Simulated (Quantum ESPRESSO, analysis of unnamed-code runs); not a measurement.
# Cost and accuracy of the relaxation energy of charge 0 of V_H in MgH₂ (P4_2/mnm) (Quantum ESPRESSO)

Aim: to see which settings move the relaxation energy of charge 0 of V_H in MgH₂ (P4_2/mnm) at charge +1/0, by how much and at what price.

Plane-wave DFT in Quantum ESPRESSO 7.5 at the zone centre of each supercell, on GBRV ultrasoft potentials unless a row says otherwise, each set-up with its own host cell. Two charge states are relaxed and solved on the line between their minima. Times come from shared hosts of several kinds and count the points of the line alone, without the relaxations, which can cost more. These are calculated values, not measurements.

The structures are local minima reached from one kind of start; other sites or distortions can lie lower, and none is compared here.

## 1. Size of the cell

Images of the defect overlap, and the zone centre samples the host's bands coarsely; both fade as cells grow, though unevenly, since the sampling depends on the cell's shape. All at PBEsol, 45 Ry.

| host atoms (repeat) | ΔQ (amu½ Å) | relaxation, +1 (eV) | relaxation, 0 (eV) | wall time × threads | note |
| --- | --- | --- | --- | --- | --- |
| 24 (6.0 Å) | 2.07 | 0.548 | 0.508 | 62 s × 4, 8 points |  |
| 72 (8.9 Å) | 2.55 | 0.699 | 0.608 | 7.6 min × 4, 10 points |  |
| 96 (10.8 Å) | 2.56 | 0.706 | 0.608 | 13 min × 4, 10 points |  |
| 144 (10.8 Å) | 2.91 | 0.784 | 0.669 | 32 min × 4, 8 points |  |

Over cells of 24 to 144 atoms the relaxation energy of charge 0 lies between 0.508 and 0.669 eV, ends at 0.669 and is still moving by 0.061 eV between the last two steps.

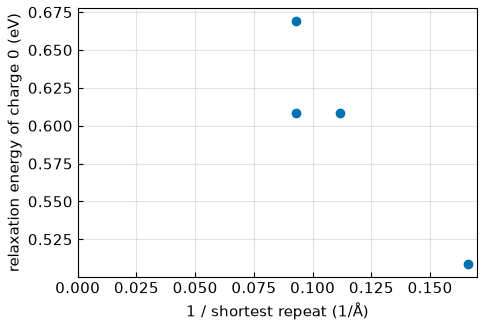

The relaxation energy of charge 0 against the inverse repeat of the cell.

## 2. Plane-wave cutoff

Host cell and all else are run anew at each cutoff; differences of energies settle sooner than total energies. 72 host atoms, PBEsol.

| cutoff (Ry), host volume an atom (Å³) | ΔQ (amu½ Å) | relaxation, +1 (eV) | relaxation, 0 (eV) | wall time × threads | note |
| --- | --- | --- | --- | --- | --- |
| 25 (8.25) | 2.74 | 0.767 | 0.744 | 2.2 min × 4, 8 points |  |
| 31 (9.52) | 2.55 | 0.709 | 0.636 | 3.2 min × 4, 10 points |  |
| 38 (10.03) | 2.55 | 0.699 | 0.608 | 5.9 min × 4, 10 points |  |
| 45 (10.03) | 2.55 | 0.699 | 0.608 | 7.6 min × 4, 10 points |  |
| 58 (10.04) | 2.55 | 0.699 | 0.607 | 11 min × 4, 10 points |  |

Against the cutoff it is within about 0.02 eV of the last value from 38 Ry on. The lowest cutoff compared, 25 Ry, is off by 0.137 eV. Its host cell is 18 % smaller than at the highest, so the spread mixes the basis error with a changed crystal.

## 3. Functional

Each functional has its own host cell and relaxed structures. 72 host atoms.

| functional | ΔQ (amu½ Å) | relaxation, +1 (eV) | relaxation, 0 (eV) | wall time × threads | note |
| --- | --- | --- | --- | --- | --- |
| LDA | 2.51 | 0.688 | 0.581 | 6.2 min × 4, 10 points |  |
| PBEsol | 2.55 | 0.699 | 0.608 | 7.6 min × 4, 10 points |  |
| PBE | 2.53 | 0.746 | 0.645 | 6 min × 4, 8 points |  |

The functionals span 0.064 eV, from LDA (0.581) to PBE (0.645).

## 4. Potentials

Other sets of potentials, each at the cutoff given and in its own relaxed host cell, with the same functional and 72 host atoms.

| potentials (cutoff in Ry; host volume an atom, Å³) | ΔQ (amu½ Å) | relaxation, +1 (eV) | relaxation, 0 (eV) | wall time × threads | note |
| --- | --- | --- | --- | --- | --- |
| PseudoDojo 0.4.1 SR PBEsol standard (84; 10.05) | 2.55 | 0.692 | 0.609 | 11 min × 4, 10 points |  |
| GBRV 1.5 (45; 10.03) | 2.55 | 0.699 | 0.608 | 7.6 min × 4, 10 points |  |

In the relaxation energy of charge 0 the rows differ by 0.001 eV. The cutoffs of the other sets were not varied, so one may be too low; that error, in the host cell too, is part of the difference.

## 5. Summary of results

* relaxation energy of charge 0, largest cell compared (144 atoms, PBEsol): 0.669 eV
* spread over the cutoffs: 0.137 eV
* spread over these functionals: 0.064 eV
* spread over the potentials at these cutoffs: 0.001 eV

In words: Among the rows shown, the relaxation energy of charge 0 spans, largest first: the cell (size and shape) (0.161 eV), the cutoff (0.137 eV), the local or semilocal functional (0.064 eV) and the potentials with their cutoffs (0.001 eV). Each range rests on a few rows, one of which can set it, so near ranges are not ranked by this. Relaxation energies come from uncorrected cell energies, and each relaxation had one start from small random displacements, which can miss a deeper distorted minimum. Where a charge stands at the other's structure its level can lie close to the next one and leak into it, which shifts the energy of that end. The curve of charge 0 departs from a parabola by up to 75 meV in these rows, a sign of such leaking or of anharmonic motion, so its relaxation energy is not that of one harmonic state. 1 more set-up of this series ran and is not shown (cell of 48 atoms): failed, did not pass the tests of state used here, repeated a row, stood alone in its kind, or finished and is held back. With them the ranges can be wider and the order can change.

Wall times in the study that this comes from, which may hold more runs than are used here (Quantum ESPRESSO's pw.x), on shared hosts:

| run | level | formula | atoms | charge | k-mesh | cutoff | hardware | runs | wall time |
| --- | --- | --- | --- | --- | --- | --- | --- | --- | --- |
| cell relaxation | PBEsol | MgH2 | 6 | 0 | 5×5×7 | 340.1 eV to 1142.9 eV | 4 MPI ranks of Arm Neoverse V1 | 6 | 11 to 37 s each |
| relaxation of atoms | PBEsol | Mg24H47; Mg8H15 | 23 to 71 | +1 | – | 340.1 eV to 1142.9 eV | 4 MPI ranks of Arm Neoverse V1 | 6 | 70 s to 12 min each |
| relaxation of atoms | PBEsol, spin-polarised | Mg24H47; Mg8H15 | 23 to 71 | 0 | – | 340.1 eV to 1142.9 eV | 4 MPI ranks of Arm Neoverse V1 | 6 | 3.8 to 14 min each |
| SCF | PBEsol | Mg24H47; Mg8H15 | 23 to 71 | +1 | – | 340.1 eV to 1142.9 eV | 4 MPI ranks of Arm Neoverse V1 | 28 | 4.8 to 54 s each |
| SCF | PBEsol, spin-polarised | Mg24H47; Mg8H15 | 23 to 71 | 0 | – | 340.1 eV to 1142.9 eV | 4 MPI ranks of Arm Neoverse V1 | 28 | 8.4 to 97 s each |
| cell relaxation | PBE | MgH2 | 6 | 0 | 5×5×7 | 612.3 eV | 4 MPI ranks of Arm Neoverse V1 | 1 | 31 s |
| relaxation of atoms | PBE | Mg24H47 | 71 | +1 | – | 612.3 eV | 4 MPI ranks of Arm Neoverse V1 | 1 | 6.8 min |
| relaxation of atoms | PBE, spin-polarised | Mg24H47 | 71 | 0 | – | 612.3 eV | 4 MPI ranks of Arm Neoverse V1 | 1 | 9.4 min |
| SCF | PBE | Mg24H47 | 71 | +1 | – | 612.3 eV | 4 MPI ranks of Arm Neoverse V1 | 4 | 24 to 36 s each |
| SCF | PBE, spin-polarised | Mg24H47 | 71 | 0 | – | 612.3 eV | 4 MPI ranks of Arm Neoverse V1 | 4 | 53 to 67 s each |
| cell relaxation | PBEsol | MgH2 | 6 | 0 | 5×5×7 | 421.8 eV to 612.3 eV | 4 MPI ranks of Arm Neoverse V2 | 3 | 11 to 21 s each |
| relaxation of atoms | PBEsol | Mg48H95; Mg24H47; Mg32H63 | 71 to 143 | +1 | – | 421.8 eV to 612.3 eV | 4 MPI ranks of Arm Neoverse V2 | 3 | 3.5 to 38 min each |
| relaxation of atoms | PBEsol, spin-polarised | Mg48H95; Mg24H47; Mg32H63 | 71 to 143 | 0 | – | 421.8 eV to 612.3 eV | 4 MPI ranks of Arm Neoverse V2 | 3 | 3.8 to 49 min each |
| SCF | PBEsol | Mg48H95; Mg24H47; Mg32H63 | 71 to 143 | +1 | – | 421.8 eV to 612.3 eV | 4 MPI ranks of Arm Neoverse V2 | 14 | 10 s to 3.8 min each |
| SCF | PBEsol, spin-polarised | Mg48H95; Mg24H47; Mg32H63 | 71 to 143 | 0 | – | 421.8 eV to 612.3 eV | 4 MPI ranks of Arm Neoverse V2 | 14 | 23 s to 6.4 min each |
| cell relaxation | LDA | MgH2 | 6 | 0 | 5×5×7 | 612.3 eV | 4 MPI ranks of Arm Neoverse V1 | 1 | 30 s |
| relaxation of atoms | LDA | Mg24H47 | 71 | +1 | – | 612.3 eV | 4 MPI ranks of Arm Neoverse V1 | 1 | 6.9 min |
| relaxation of atoms | LDA, spin-polarised | Mg24H47 | 71 | 0 | – | 612.3 eV | 4 MPI ranks of Arm Neoverse V1 | 1 | 7.5 min |
| SCF | LDA | Mg24H47 | 71 | +1 | – | 612.3 eV | 4 MPI ranks of Arm Neoverse V1 | 5 | 21 to 32 s each |
| SCF | LDA, spin-polarised | Mg24H47 | 71 | 0 | – | 612.3 eV | 4 MPI ranks of Arm Neoverse V1 | 5 | 43 to 54 s each |

[Hosts, paths, dates, database ids (printed as entryN), source tags and the programs' standing remarks are cut or masked in the printed files.]
